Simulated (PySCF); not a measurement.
**RbBr (SMILES [Br][Rb]) at M06-2X/def2-TZVP (core potential)**

What is the vertical singlet–triplet gap of RbBr at M06-2X/def2-TZVP (core potential)? Input form: a Python script.

The results are computed with PySCF 2.14.0.

4 further runs of the same task are left out: 1 that didn't finish, 3 set aside as unsound or not needed.

## Step 1: The structure to begin with

The species is RbBr (2 atoms), meant as a singlet with charge 0. SMILES: `[Br][Rb]`. The bond length is the measured one.

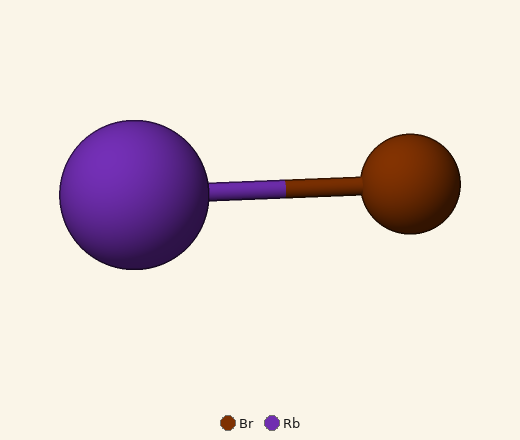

Viewed from a chosen angle; bromine brown, rubidium purple.

## Step 2: A single-point energy at M06-2X/def2-TZVP (core potential)

run.py reads:

```python
from pyscf import gto, dft

mol = gto.M(
    atom=[
    ('Br', (0.000000, 0.000000, 0.000000)),
    ('Rb', (0.000000, 0.000000, 2.944744)),
],
    basis='def2-tzvp',
    ecp={'Rb': 'def2-svp'},
    max_memory=1860,
    verbose=4,
)

mf = dft.RKS(mol, xc='m06-2x')
mf.grids.level = 5
mf.conv_tol = 1e-10
mf.kernel()
if not mf.converged:
    mf = mf.newton().run(mf.mo_coeff, mf.mo_occ)

etot = mf.e_tot
print('E = %.10f Eh' % etot)
```

Launch:

```bash
$ OMP_NUM_THREADS=1 python run.py
```

Standard output:

```text
PySCF version 2.14.0

[INPUT] num. atoms = 2
[INPUT] num. electrons = 44
[INPUT] charge = 0
[INPUT] spin (= nelec alpha-beta = 2S) = 0
[INPUT] symmetry False subgroup None
[INPUT] Mole.unit = angstrom
[INPUT] Symbol           X                Y                Z      unit          X                Y                Z       unit  Magmom
[INPUT]  1 Br     0.000000000000   0.000000000000   0.000000000000 AA    0.000000000000   0.000000000000   0.000000000000 Bohr   0.0
[INPUT]  2 Rb     0.000000000000   0.000000000000   2.944744000000 AA    0.000000000000   0.000000000000   5.564759666956 Bohr   0.0

nuclear repulsion = 56.6062182110907
number of shells = 29
number of NR pGTOs = 146
number of NR cGTOs = 81
basis = def2-tzvp
ecp = {'Rb': 'def2-svp'}

******** <class 'pyscf.dft.rks.RKS'> ********
method = RKS
initial guess = minao
damping factor = 0
level_shift factor = 0
DIIS = <class 'pyscf.scf.diis.CDIIS'>
diis_start_cycle = 1
diis_space = 8
diis_damp = 0
SCF conv_tol = 1e-10
SCF conv_tol_grad = None
SCF max_cycles = 50
direct_scf = True
direct_scf_tol = 1e-13
XC library pyscf.dft.libxc version 7.0.0
    S. Lehtola, C. Steigemann, M. J.T. Oliveira, and M. A.L. Marques.,  SoftwareX 7, 1–5 (2018)
XC functionals = m06-2x
    Y. Zhao and D. G. Truhlar.,  Theor. Chem. Acc. 120, 215 (2008)
    Y. Zhao and D. G. Truhlar.,  Theor. Chem. Acc. 120, 215 (2008)
radial grids:
    Treutler-Ahlrichs [JCP 102, 346 (1995); DOI:10.1063/1.469408] (M4) radial grids

becke partition: Becke, JCP 88, 2547 (1988); DOI:10.1063/1.454033
pruning grids: <function nwchem_prune>
grids dens level: 5
symmetrized grids: False
atomic radii adjust function: <function treutler_atomic_radii_adjust>
small_rho_cutoff = 0
Set gradient conv threshold to 1e-05
Initial guess from minao.
tot grids = 92064
init E= -2594.39585917239
  HOMO = -0.450169065803295  LUMO = -0.181019400442089  gap/eV = 7.32394
cycle= 1 E= -2598.27662458798  delta_E= -3.88  |g|= 0.347  |ddm|= 2.41
  HOMO = -0.185809151499987  LUMO = -0.0502743270133408  gap/eV = 3.68809
cycle= 2 E= -2598.30762160779  delta_E= -0.031  |g|= 0.191  |ddm|= 0.849
  HOMO = -0.256513359467078  LUMO = -0.0497550220867599  gap/eV = 5.62618
cycle= 3 E= -2598.31727923726  delta_E= -0.00966  |g|= 0.0676  |ddm|= 0.28
  HOMO = -0.252941706022267  LUMO = -0.0505787551930516  gap/eV = 5.50658
cycle= 4 E= -2598.31767478021  delta_E= -0.000396  |g|= 0.00491  |ddm|= 0.0377
  HOMO = -0.252647436236369  LUMO = -0.0509568747681238  gap/eV = 5.48828
cycle= 5 E= -2598.31768150581  delta_E= -6.73e-06  |g|= 0.00141  |ddm|= 0.00684
  HOMO = -0.252559926912449  LUMO = -0.0510384308902933  gap/eV = 5.48368
cycle= 6 E= -2598.31768224528  delta_E= -7.39e-07  |g|= 0.000328  |ddm|= 0.00185
  HOMO = -0.252588682540017  LUMO = -0.0510565305314638  gap/eV = 5.48397
cycle= 7 E= -2598.31768232653  delta_E= -8.12e-08  |g|= 8.35e-05  |ddm|= 0.000999
  HOMO = -0.252557646295917  LUMO = -0.0510699228903239  gap/eV = 5.48276
cycle= 8 E= -2598.31768233264  delta_E= -6.12e-09  |g|= 1.06e-05  |ddm|= 0.000283
  HOMO = -0.252557610250915  LUMO = -0.0510712331789602  gap/eV = 5.48272
cycle= 9 E= -2598.31768233278  delta_E= -1.33e-10  |g|= 1.16e-06  |ddm|= 5.51e-05
  HOMO = -0.252557748434045  LUMO = -0.0510712264496695  gap/eV = 5.48273
cycle= 10 E= -2598.31768233278  delta_E= -2.27e-12  |g|= 2.68e-07  |ddm|= 3.98e-06
  HOMO = -0.25255781576586  LUMO = -0.0510712381128815  gap/eV = 5.48273
Extra cycle  E= -2598.31768233276  delta_E= 1.36e-11  |g|= 1.68e-07  |ddm|= 6.99e-07
converged SCF energy = -2598.31768233276
E = -2598.3176823328 Eh
```

Run time: 11 s. Hardware: 1 thread of Arm Neoverse V2, shared host; peak memory 0.41 GiB.

## Step 3: The triplet, same level

run.py reads:

```python
from pyscf import gto, dft

mol = gto.Mole()
mol.atom = '''
Br     0.000000     0.000000     0.000000
Rb     0.000000     0.000000     5.564760
'''
mol.verbose = 4
mol.spin = 2
mol.basis = 'def2-tzvp'
mol.max_memory = 1860
mol.charge = 0
mol.unit = 'bohr'
mol.ecp = {'Rb': 'def2-svp'}
mol.build()

mf = dft.UKS(mol)
mf.xc = 'm06-2x'
mf.grids.level = 5
mf.conv_tol = 1e-10
mf.kernel()
if not mf.converged:
    mf = mf.newton().run(mf.mo_coeff, mf.mo_occ)

e_tot = mf.e_tot
print('E = %.10f Eh' % e_tot)
```

Launch:

```bash
$ OMP_NUM_THREADS=1 python run.py
```

Standard output:

```text
PySCF version 2.14.0

[INPUT] num. atoms = 2
[INPUT] num. electrons = 44
[INPUT] charge = 0
[INPUT] spin (= nelec alpha-beta = 2S) = 2
[INPUT] symmetry False subgroup None
[INPUT] Mole.unit = bohr
[INPUT] Symbol           X                Y                Z      unit          X                Y                Z       unit  Magmom
[INPUT]  1 Br     0.000000000000   0.000000000000   0.000000000000 AA    0.000000000000   0.000000000000   0.000000000000 Bohr   0.0
[INPUT]  2 Rb     0.000000000000   0.000000000000   2.944744176239 AA    0.000000000000   0.000000000000   5.564760000000 Bohr   0.0

nuclear repulsion = 56.6062148232808
number of shells = 29
number of NR pGTOs = 146
number of NR cGTOs = 81
basis = def2-tzvp
ecp = {'Rb': 'def2-svp'}

******** <class 'pyscf.dft.uks.UKS'> ********
method = UKS
initial guess = minao
damping factor = 0
level_shift factor = 0
DIIS = <class 'pyscf.scf.diis.CDIIS'>
diis_start_cycle = 1
diis_space = 8
diis_damp = 0
SCF conv_tol = 1e-10
SCF conv_tol_grad = None
SCF max_cycles = 50
direct_scf = True
direct_scf_tol = 1e-13
number electrons alpha = 23  beta = 21
XC library pyscf.dft.libxc version 7.0.0
    S. Lehtola, C. Steigemann, M. J.T. Oliveira, and M. A.L. Marques.,  SoftwareX 7, 1–5 (2018)
XC functionals = m06-2x
    Y. Zhao and D. G. Truhlar.,  Theor. Chem. Acc. 120, 215 (2008)
    Y. Zhao and D. G. Truhlar.,  Theor. Chem. Acc. 120, 215 (2008)
radial grids:
    Treutler-Ahlrichs [JCP 102, 346 (1995); DOI:10.1063/1.469408] (M4) radial grids

becke partition: Becke, JCP 88, 2547 (1988); DOI:10.1063/1.454033
pruning grids: <function nwchem_prune>
grids dens level: 5
symmetrized grids: False
atomic radii adjust function: <function treutler_atomic_radii_adjust>
small_rho_cutoff = 0
Set gradient conv threshold to 1e-05
tot grids = 92064
init E= -2594.39585914714
[... the frontier-level lines of each cycle are left out ...]



cycle= 1 E= -2598.11993512479  delta_E= -3.72  |g|= 0.27  |ddm|= 2.22


cycle= 2 E= -2598.15141222208  delta_E= -0.0315  |g|= 0.145  |ddm|= 0.922


cycle= 3 E= -2598.15813257129  delta_E= -0.00672  |g|= 0.0212  |ddm|= 0.152


cycle= 4 E= -2598.15824364783  delta_E= -0.000111  |g|= 0.00511  |ddm|= 0.0433


cycle= 5 E= -2598.15825789969  delta_E= -1.43e-05  |g|= 0.000902  |ddm|= 0.0228


cycle= 6 E= -2598.15825921498  delta_E= -1.32e-06  |g|= 0.000316  |ddm|= 0.0102


cycle= 7 E= -2598.15825934224  delta_E= -1.27e-07  |g|= 6.54e-05  |ddm|= 0.003


cycle= 8 E= -2598.15825935689  delta_E= -1.46e-08  |g|= 1.15e-05  |ddm|= 0.00141


cycle= 9 E= -2598.15825935765  delta_E= -7.67e-10  |g|= 3.51e-06  |ddm|= 0.000312


cycle= 10 E= -2598.15825935771  delta_E= -6e-11  |g|= 1.43e-06  |ddm|= 3.99e-05


Extra cycle  E= -2598.15825935771  delta_E= 3.18e-12  |g|= 1.14e-06  |ddm|= 8.27e-06
converged SCF energy = -2598.15825935771  <S^2> = 2.0038396  2S+1 = 3.0025586
E = -2598.1582593577 Eh
```

It took 21 s on 1 thread of Arm Neoverse V2, shared host; peak memory 0.42 GiB.

## Step 4: Outcome

At M06-2X/def2-TZVP (core potential):

| quantity | value |
| --- | --- |
| singlet: total energy | -2598.31768 Eh |
| singlet: dipole moment | 11.10 D |
| singlet: HOMO energy | -6.87 eV |
| singlet: LUMO energy | -1.39 eV |
| singlet: HOMO–LUMO gap | 5.48 eV |
| triplet: total energy | -2598.15826 Eh |
| triplet: dipole moment | 1.98 D |
| triplet: HOMO energy (highest over α and β) | -3.21 eV |
| triplet: ⟨S²⟩ | 2.004 |
| vertical energy of the triplet above the singlet | 4.338 eV |

**Reading.** At this shape the triplet lies 4.34 eV (100 kcal/mol) above the singlet.
